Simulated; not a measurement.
# Molecular dynamics of C₂H₂AlBr

- system: C₂H₂AlBr
- method: UKS r2SCAN/def2-SVP

The geometry comes from this level: PBE0-D4/def2-TZVP. Figures and captions count atoms from 1; the log counts them from 0 in places.

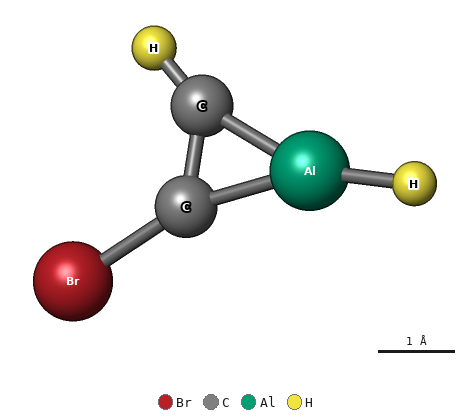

*The input geometry (ball-and-stick view, seen at a tilt). Sticks mark near contacts.*

Bond lengths as drawn: Al–C 1.86 to 1.87 Å, Al–H 1.57 Å, Br–C 1.89 Å, C–C 1.36 Å and C–H 1.09 Å.

**Input file**
```yaml
crystal:
  periodic: [false, false, false]
  atoms:
    - {symbol: Br, position_ang: [-0.872027, -2.454249, -0.322667]}
    - {symbol: C, position_ang: [-0.361218, -0.645956, -0.133136]}
    - {symbol: C, position_ang: [0.842638, -0.155216, 0.249776]}
    - {symbol: Al, position_ang: [-0.379727, 1.209776, -0.107124]}
    - {symbol: H, position_ang: [1.751403, -0.685153, 0.523111]}
    - {symbol: H, position_ang: [-0.939068, 2.666799, -0.256261]}
basis:
  gaussian: {orbitals: def2-SVP}
magnetization: {spin_polarized: true, initial_magnetization: 0}
hamiltonian: {xc: {name: r2SCAN}}
md: {timestep: 0.5 fs, n_steps: 20, ensemble: nvt_nose_hoover, temperature: 500, initial_velocities: maxwell_boltzmann, seed: 273}
```

Machine: 2 threads of Arm Neoverse V2, 23 GiB of memory available, shared host.

Command:
```bash
dft run in.yaml --threads 2 --pin off --events-out ev --progress --plain --max-ram 4352MiB
```

**What the program printed**
```
Functional definition: r2SCAN
  name "r2SCAN"
  cite "Furness, Kaplan, Ning, Perdew & Sun, J. Phys. Chem. Lett. 11, 8208 (2020) doi:10.1021/acs.jpclett.0c02405"
  cite "Furness, Kaplan, Ning, Perdew & Sun, J. Phys. Chem. Lett. 11, 9248 (2020) doi:10.1021/acs.jpclett.0c03077"
  parent r2scan
  parameter k0 = 0.174
  parameter k1 = 0.065
  parameter a1 = 4.9479
  exchange = r2scan_x(k0 = k0, k1 = k1, a1 = a1)
  correlation = r2scan_c
970 factors; their error is unknown
mean field evaluation 1: about -78722.9902 eV, gradient 4.3e1 eV
mean field evaluation 2: about -78669.5283 eV, gradient 9.5e1 eV
mean field evaluation 4: about -78732.0731 eV, gradient 1.5e1 eV
mean field evaluation 8: about -78733.3440 eV, gradient 1.6e-1 eV
mean field evaluation 16: about -78733.2602 eV, gradient 3.4e-5 eV
mean field -78733.26019957 eV, -2893.3939450136 hartree, gradient 3.4e-5 eV, S^2 0.000000; 0 other end points of the search recorded, 0 dependent functions left out
the calculation of the forces begins
reference -78733.26021147 eV, -2893.3939454511 hartree; 31, 31 occupied and 57, 57 virtual orbitals, 970 factors
md step     0: t =     0.00 fs  T =   500.0 K  F+E_penalty+E_count = -78733.26019957 eV  E_kin = 0.258520 eV  conserved = -78733.00167957 eV  (33 SCF iters)
these checks for a lower state are left out or cut short: starts, cluster_reference, orbital_swaps, neighbouring_geometries, increment
970 factors; their error is unknown
mean field -78733.26411421 eV, -2893.3940888739 hartree, gradient 2.2e-5 eV, S^2 0.000000; 0 other end points of the search recorded, 0 dependent functions left out
[... from here on the field's lines of each further geometry are left out, up to the last ...]
md step     1: t =     0.50 fs  T =   507.5 K  F+E_penalty+E_count = -78733.26411421 eV  E_kin = 0.262403 eV  conserved = -78733.00171135 eV  (36 SCF iters)
md step     2: t =     1.00 fs  T =   503.0 K  F+E_penalty+E_count = -78733.26172470 eV  E_kin = 0.260058 eV  conserved = -78733.00166626 eV  (37 SCF iters)
md step     3: t =     1.50 fs  T =   487.7 K  F+E_penalty+E_count = -78733.25370398 eV  E_kin = 0.252144 eV  conserved = -78733.00155967 eV  (37 SCF iters)
md step     4: t =     2.00 fs  T =   464.7 K  F+E_penalty+E_count = -78733.24169853 eV  E_kin = 0.240278 eV  conserved = -78733.00141983 eV  (37 SCF iters)
md step     5: t =     2.50 fs  T =   438.3 K  F+E_penalty+E_count = -78733.22788761 eV  E_kin = 0.226609 eV  conserved = -78733.00127954 eV  (37 SCF iters)
md step     6: t =     3.00 fs  T =   412.5 K  F+E_penalty+E_count = -78733.21446592 eV  E_kin = 0.213301 eV  conserved = -78733.00116771 eV  (37 SCF iters)
md step     7: t =     3.50 fs  T =   390.8 K  F+E_penalty+E_count = -78733.20317762 eV  E_kin = 0.202078 eV  conserved = -78733.00110637 eV  (37 SCF iters)
md step     8: t =     4.00 fs  T =   375.0 K  F+E_penalty+E_count = -78733.19497930 eV  E_kin = 0.193888 eV  conserved = -78733.00110431 eV  (38 SCF iters)
md step     9: t =     4.50 fs  T =   365.1 K  F+E_penalty+E_count = -78733.18989546 eV  E_kin = 0.188759 eV  conserved = -78733.00115734 eV  (39 SCF iters)
md step    10: t =     5.00 fs  T =   359.5 K  F+E_penalty+E_count = -78733.18708521 eV  E_kin = 0.185867 eV  conserved = -78733.00124922 eV  (39 SCF iters)
md step    11: t =     5.50 fs  T =   355.5 K  F+E_penalty+E_count = -78733.18511019 eV  E_kin = 0.183802 eV  conserved = -78733.00135178 eV  (39 SCF iters)
md step    12: t =     6.00 fs  T =   350.1 K  F+E_penalty+E_count = -78733.18236497 eV  E_kin = 0.180990 eV  conserved = -78733.00143440 eV  (39 SCF iters)
md step    13: t =     6.50 fs  T =   340.7 K  F+E_penalty+E_count = -78733.17756260 eV  E_kin = 0.176169 eV  conserved = -78733.00147025 eV  (39 SCF iters)
md step    14: t =     7.00 fs  T =   326.5 K  F+E_penalty+E_count = -78733.17014838 eV  E_kin = 0.168799 eV  conserved = -78733.00144668 eV  (39 SCF iters)
md step    15: t =     7.50 fs  T =   308.0 K  F+E_penalty+E_count = -78733.16048784 eV  E_kin = 0.159234 eV  conserved = -78733.00137214 eV  (39 SCF iters)
md step    16: t =     8.00 fs  T =   287.4 K  F+E_penalty+E_count = -78733.14972704 eV  E_kin = 0.148593 eV  conserved = -78733.00127577 eV  (40 SCF iters)
md step    17: t =     8.50 fs  T =   267.5 K  F+E_penalty+E_count = -78733.13934010 eV  E_kin = 0.138312 eV  conserved = -78733.00119544 eV  (35 SCF iters)
md step    18: t =     9.00 fs  T =   250.6 K  F+E_penalty+E_count = -78733.13054177 eV  E_kin = 0.129572 eV  conserved = -78733.00116262 eV  (39 SCF iters)
md step    19: t =     9.50 fs  T =   237.6 K  F+E_penalty+E_count = -78733.12382609 eV  E_kin = 0.122864 eV  conserved = -78733.00118321 eV  (39 SCF iters)
the calculation of the forces begins
reference -78733.11887802 eV, -2893.3887515427 hartree; 31, 31 occupied and 57, 57 virtual orbitals, 970 factors
970 factors; their error is unknown
mean field evaluation 192: about -78733.1189 eV, gradient 1.5e-3 eV
mean field -78733.11886605 eV, -2893.3887511028 hartree, gradient 9.0e-6 eV, S^2 0.000000; 1 other end points of the search recorded, 0 dependent functions left out
the calculation of the forces begins
reference -78733.11887802 eV, -2893.3887515427 hartree; 31, 31 occupied and 57, 57 virtual orbitals, 970 factors
md step    20: t =    10.00 fs  T =   228.0 K  F+E_penalty+E_count = -78733.11886605 eV  E_kin = 0.117878 eV  conserved = -78733.00123873 eV  (35 SCF iters)
```

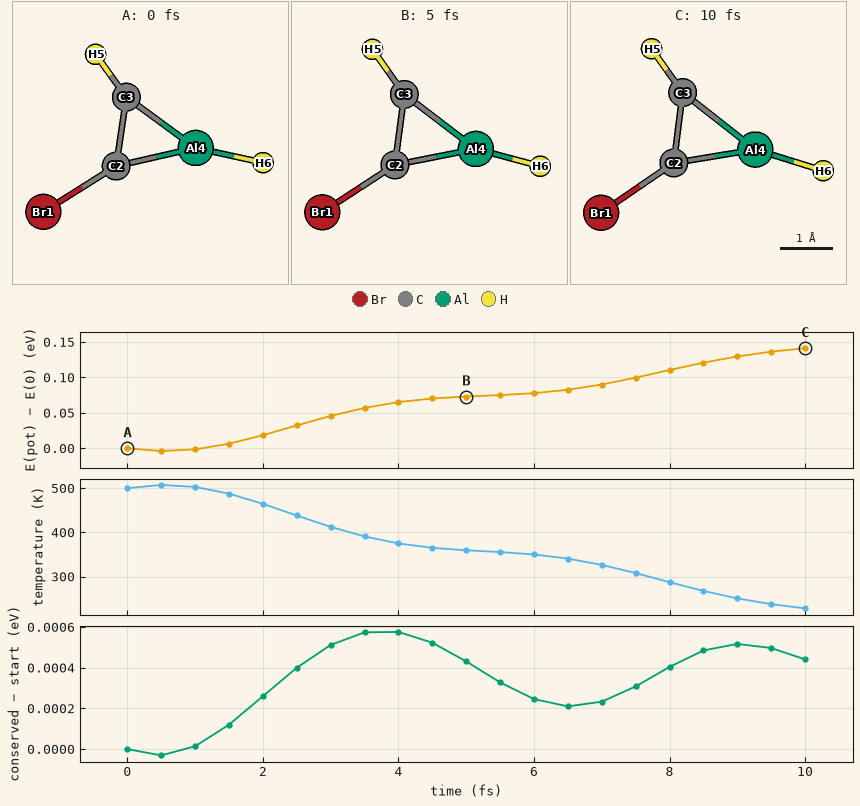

*Frames of the molecular dynamics (ball-and-stick, seen at a tilt) above the curves, on which the letters mark them.*

The trajectory kept here has 21 frames over 10 fs. The temperature starts at 500 K, ranges from 228 to 508 K and averages 301 K over the second half. The potential energy ends 0.141 eV above its first value. The conserved quantity stays within 0.00061 eV. After an unweighted best fit of the last frame on the first, the root-mean-square displacement is 0.09 Å.

```
Total energy: -78733.11887802 eV, -2893.3887515427 hartree
Atom 0 at    -0.883821    -2.461251    -0.325092 Å, force     0.086421     0.028422     0.031434 eV/Å
Atom 1 at    -0.292311    -0.651564    -0.129895 Å, force     0.543942     0.459633     0.147344 eV/Å
Atom 2 at     0.938174    -0.178801     0.274078 Å, force    -2.208784     1.266214    -0.507405 eV/Å
Atom 3 at    -0.415097     1.241687    -0.114799 Å, force     0.788286    -0.851275     0.189482 eV/Å
Atom 4 at     1.839768    -0.672145     0.616228 Å, force     0.440416    -0.313776     0.053723 eV/Å
Atom 5 at    -1.105177     2.702559    -0.279888 Å, force     0.349720    -0.589219     0.085422 eV/Å
Dipole moment:     0.047149     0.584805     0.041981 e Å
```

**Trajectory as extended XYZ (Å, eV, eV/Å), 15 of the 21 frames kept, from step=0 to step=20**
```
6
Properties=species:S:1:pos:R:3:forces:R:3 step=0 time_fs=0.0 energy=-78733.26020 temperature=500.0
Br   -0.8720   -2.4542   -0.3227   -0.0735  -0.2271  -0.0271
C    -0.3612   -0.6460   -0.1331   -0.4251  -0.2358  -0.1351
C     0.8426   -0.1552    0.2498    0.3119   0.2527   0.0999
Al   -0.3797    1.2098   -0.1071   -0.1501   0.3521  -0.0407
H     1.7514   -0.6852    0.5231    0.3440  -0.1954   0.1044
H    -0.9391    2.6668   -0.2563   -0.0072   0.0536  -0.0013
6
Properties=species:S:1:pos:R:3:forces:R:3 step=1 time_fs=0.5 energy=-78733.26411 temperature=507.5
Br   -0.8726   -2.4545   -0.3228   -0.0741  -0.2250  -0.0258
C    -0.3585   -0.6467   -0.1332   -0.2888  -0.1628  -0.0975
C     0.8482   -0.1570    0.2510    0.3271   0.1993   0.1213
Al   -0.3821    1.2123   -0.1076    0.0156   0.0395   0.0018
H     1.7645   -0.6877    0.5319    0.0865  -0.0619   0.0171
H    -0.9430    2.6563   -0.2563   -0.0662   0.2108  -0.0169
6
Properties=species:S:1:pos:R:3:forces:R:3 step=3 time_fs=1.5 energy=-78733.25370 temperature=487.7
Br   -0.8738   -2.4552   -0.3230   -0.0748  -0.2200  -0.0233
C    -0.3533   -0.6482   -0.1333   -0.0066  -0.0120  -0.0179
C     0.8596   -0.1605    0.2536    0.3215   0.0989   0.1575
Al   -0.3867    1.2172   -0.1087    0.3371  -0.5624   0.0838
H     1.7907   -0.6929    0.5493   -0.3930   0.1810  -0.1527
H    -0.9516    2.6373   -0.2567   -0.1841   0.5145  -0.0474
6
Properties=species:S:1:pos:R:3:forces:R:3 step=4 time_fs=2.0 energy=-78733.24170 temperature=464.7
Br   -0.8743   -2.4555   -0.3231   -0.0745  -0.2167  -0.0220
C    -0.3508   -0.6489   -0.1334    0.1344   0.0638   0.0228
C     0.8655   -0.1622    0.2550    0.2723   0.0701   0.1626
Al   -0.3890    1.2196   -0.1092    0.4864  -0.8356   0.1215
H     1.8027   -0.6950    0.5576   -0.5818   0.2726  -0.2241
H    -0.9565    2.6295   -0.2570   -0.2368   0.6458  -0.0609
6
Properties=species:S:1:pos:R:3:forces:R:3 step=6 time_fs=3.0 energy=-78733.21447 temperature=412.5
Br   -0.8755   -2.4561   -0.3234   -0.0718  -0.2075  -0.0189
C    -0.3455   -0.6504   -0.1335    0.4042   0.2111   0.1019
C     0.8772   -0.1656    0.2578    0.0480   0.0792   0.1324
Al   -0.3934    1.2242   -0.1102    0.7441  -1.2853   0.1858
H     1.8221   -0.6970    0.5724   -0.8120   0.3743  -0.3216
H    -0.9680    2.6186   -0.2581   -0.3125   0.8283  -0.0796
6
Properties=species:S:1:pos:R:3:forces:R:3 step=7 time_fs=3.5 energy=-78733.20318 temperature=390.8
Br   -0.8761   -2.4565   -0.3235   -0.0689  -0.2014  -0.0171
C    -0.3427   -0.6511   -0.1335    0.5281   0.2805   0.1387
C     0.8831   -0.1673    0.2592   -0.1295   0.1205   0.0948
Al   -0.3955    1.2263   -0.1106    0.8463  -1.4485   0.2110
H     1.8290   -0.6968    0.5787   -0.8462   0.3816  -0.3439
H    -0.9749    2.6161   -0.2589   -0.3298   0.8673  -0.0836
6
Properties=species:S:1:pos:R:3:forces:R:3 step=9 time_fs=4.5 energy=-78733.18990 temperature=365.1
Br   -0.8773   -2.4572   -0.3237   -0.0597  -0.1850  -0.0126
C    -0.3369   -0.6523   -0.1335    0.7427   0.4054   0.2033
C     0.8948   -0.1705    0.2621   -0.6050   0.2770  -0.0255
Al   -0.3995    1.2302   -0.1115    0.9880  -1.6357   0.2450
H     1.8368   -0.6936    0.5889   -0.7512   0.3107  -0.3314
H    -0.9910    2.6173   -0.2612   -0.3148   0.8276  -0.0788
6
Properties=species:S:1:pos:R:3:forces:R:3 step=10 time_fs=5.0 energy=-78733.18708 temperature=359.5
Br   -0.8779   -2.4575   -0.3239   -0.0531  -0.1744  -0.0100
C    -0.3338   -0.6528   -0.1334    0.8294   0.4586   0.2297
C     0.9005   -0.1721    0.2636   -0.8936   0.3897  -0.1063
Al   -0.4014    1.2319   -0.1119    1.0270  -1.6615   0.2539
H     1.8379   -0.6908    0.5927   -0.6269   0.2361  -0.2971
H    -1.0001    2.6209   -0.2626   -0.2827   0.7515  -0.0703
6
Properties=species:S:1:pos:R:3:forces:R:3 step=11 time_fs=5.5 energy=-78733.18511 temperature=355.5
Br   -0.8785   -2.4579   -0.3240   -0.0452  -0.1621  -0.0070
C    -0.3305   -0.6531   -0.1333    0.8997   0.5043   0.2513
C     0.9060   -0.1735    0.2650   -1.2058   0.5214  -0.1982
Al   -0.4031    1.2334   -0.1123    1.0465  -1.6474   0.2580
H     1.8375   -0.6874    0.5958   -0.4589   0.1397  -0.2459
H    -1.0100    2.6263   -0.2642   -0.2362   0.6440  -0.0582
6
Properties=species:S:1:pos:R:3:forces:R:3 step=13 time_fs=6.5 energy=-78733.17756 temperature=340.7
Br   -0.8796   -2.4586   -0.3242   -0.0250  -0.1317  -0.0001
C    -0.3233   -0.6536   -0.1329    0.9839   0.5693   0.2778
C     0.9162   -0.1761    0.2677   -1.8480   0.8197  -0.3980
Al   -0.4064    1.2361   -0.1130    1.0364  -1.5270   0.2540
H     1.8339   -0.6800    0.6005   -0.0362  -0.0939  -0.1071
H    -1.0313    2.6415   -0.2677   -0.1111   0.3636  -0.0266
6
Properties=species:S:1:pos:R:3:forces:R:3 step=14 time_fs=7.0 energy=-78733.17015 temperature=326.5
Br   -0.8802   -2.4590   -0.3244   -0.0129  -0.1136   0.0038
C    -0.3195   -0.6537   -0.1327    0.9945   0.5868   0.2815
C     0.9208   -0.1772    0.2690   -2.1405   0.9692  -0.4929
Al   -0.4079    1.2373   -0.1133    1.0130  -1.4361   0.2475
H     1.8317   -0.6765    0.6024    0.1850  -0.2129  -0.0312
H    -1.0424    2.6505   -0.2696   -0.0391   0.2066  -0.0086
6
Properties=species:S:1:pos:R:3:forces:R:3 step=16 time_fs=8.0 energy=-78733.14973 temperature=287.4
Br   -0.8814   -2.4597   -0.3246    0.0155  -0.0719   0.0123
C    -0.3111   -0.6534   -0.1319    0.9447   0.5889   0.2675
C     0.9286   -0.1787    0.2712   -2.5501   1.2137  -0.6294
Al   -0.4106    1.2391   -0.1139    0.9449  -1.2287   0.2296
H     1.8291   -0.6712    0.6061    0.5373  -0.3967   0.0926
H    -1.0648    2.6697   -0.2734    0.1078  -0.1054   0.0274
6
Properties=species:S:1:pos:R:3:forces:R:3 step=17 time_fs=8.5 energy=-78733.13934 temperature=267.5
Br   -0.8820   -2.4601   -0.3247    0.0316  -0.0486   0.0169
C    -0.3067   -0.6531   -0.1315    0.8823   0.5730   0.2490
C     0.9318   -0.1791    0.2721   -2.6225   1.2873  -0.6537
Al   -0.4119    1.2399   -0.1142    0.9053  -1.1238   0.2194
H     1.8295   -0.6699    0.6082    0.6259  -0.4389   0.1241
H    -1.0757    2.6791   -0.2752    0.1774  -0.2491   0.0443
6
Properties=species:S:1:pos:R:3:forces:R:3 step=19 time_fs=9.5 energy=-78733.12383 temperature=237.6
Br   -0.8832   -2.4609   -0.3250    0.0672   0.0018   0.0265
C    -0.2972   -0.6522   -0.1305    0.6811   0.5078   0.1887
C     0.9365   -0.1792    0.2735   -2.4463   1.3107  -0.5911
Al   -0.4141    1.2412   -0.1146    0.8254  -0.9322   0.1989
H     1.8349   -0.6704    0.6133    0.5730  -0.3949   0.1033
H    -1.0960    2.6958   -0.2785    0.2996  -0.4932   0.0736
6
Properties=species:S:1:pos:R:3:forces:R:3 step=20 time_fs=10.0 energy=-78733.11887 temperature=228.0
Br   -0.8838   -2.4613   -0.3251    0.0864   0.0284   0.0314
C    -0.2923   -0.6516   -0.1299    0.5439   0.4596   0.1473
C     0.9382   -0.1788    0.2741   -2.2088   1.2662  -0.5074
Al   -0.4151    1.2417   -0.1148    0.7883  -0.8513   0.1895
H     1.8398   -0.6721    0.6162    0.4404  -0.3138   0.0537
H    -1.1052    2.7026   -0.2799    0.3497  -0.5892   0.0854
```

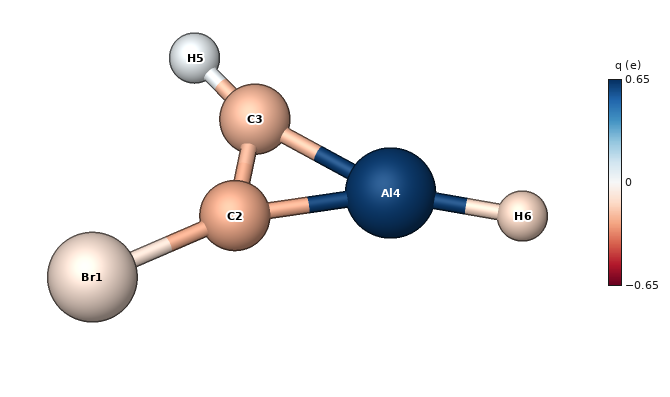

*Mulliken charges, as the colour of each atom (ball-and-stick view, seen at a tilt; atoms are numbered from 1 in the order of the input).*

By element: Br −0.09, C −0.23 to −0.21, Al +0.62 and H −0.13 to +0.04 e.

**Key numbers**

| quantity | value |
| --- | --- |
| outcome | finished |
| mean temperature over the second half | 301 K |
| trajectory | 20 steps, 10 fs |
| ensemble | nvt_nose_hoover |
| temperature in the input | 500 K |
| time step | 0.5 fs |
| potential energy (last step) | −78733.1189 eV |
| SCF solution under orbital rotations (last step) | stable |
| largest force (length of the vector) (last step) | 2.596 eV/Å |
| dipole moment (last step) | 2.83 D |
| wall time | 2.2 min (CPU time 4.3 min) |
| peak memory | 0.35 GiB |

**Notes**

So short a trajectory is not equilibrated. The mean temperature stays far from the 500 K of the thermostat over the second half: the run isn't equilibrated.
